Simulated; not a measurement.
# Neighbours in CdCu₂SnTe₄, shell by shell

CdCu₂SnTe₄ (space group I4̄2m, No. 121), with a = 6.195 Å and c = 12.270 Å. The picture shows the structure after relaxing cell and atoms with PBEsol.

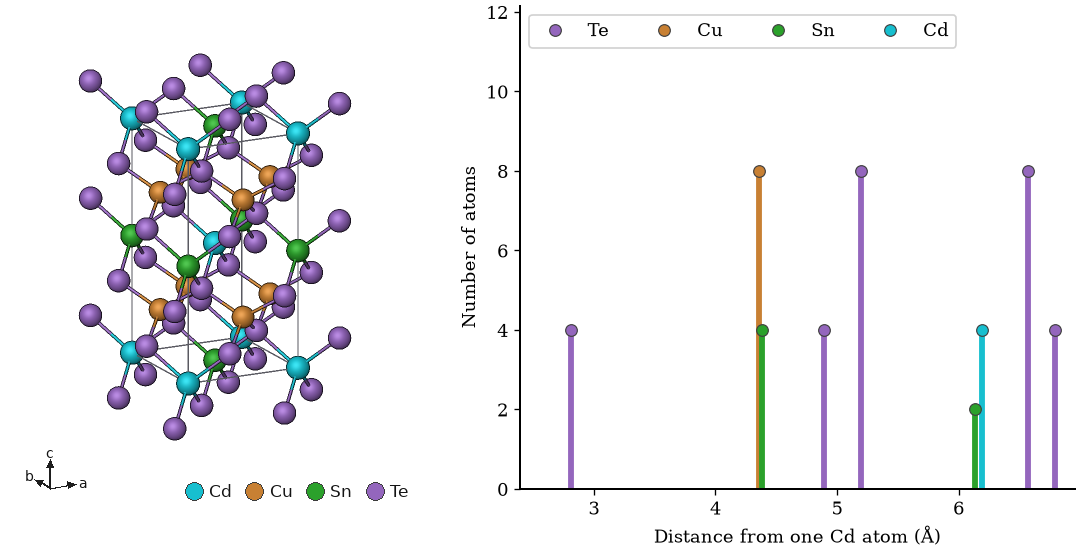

Counting outward from one Cd, the atoms come in shells: 4 Te at 2.81 Å, 8 Cu at 4.36 Å, 4 Sn at 4.38 Å and 4 Te at 4.89 Å. A pair distribution function has its peaks at these distances, each broadened by the atoms' motion. The nearest other Cd atoms lie 6.20 Å away, 2.20 times as far as the first shell.

| distance (Å) | element | atoms |
| --- | --- | --- |
| 2.812 | Te | 4 |
| 4.360 | Cu | 8 |
| 4.381 | Sn | 4 |
| 4.893 | Te | 4 |
| 5.201 | Te | 8 |
| 6.135 | Sn | 2 |
| 6.195 | Cd | 4 |
| 6.571 | Te | 8 |
| 6.797 | Te | 4 |

Whether CdCu₂SnTe₄ takes this structure at room conditions isn't tested here.

Run time: 3 min on 4 threads of Arm Neoverse V2, shared host (cell relaxation, PBEsol, CdCu2SnTe4, 8 atoms, k-mesh 8×8×8, cutoff 420 eV).
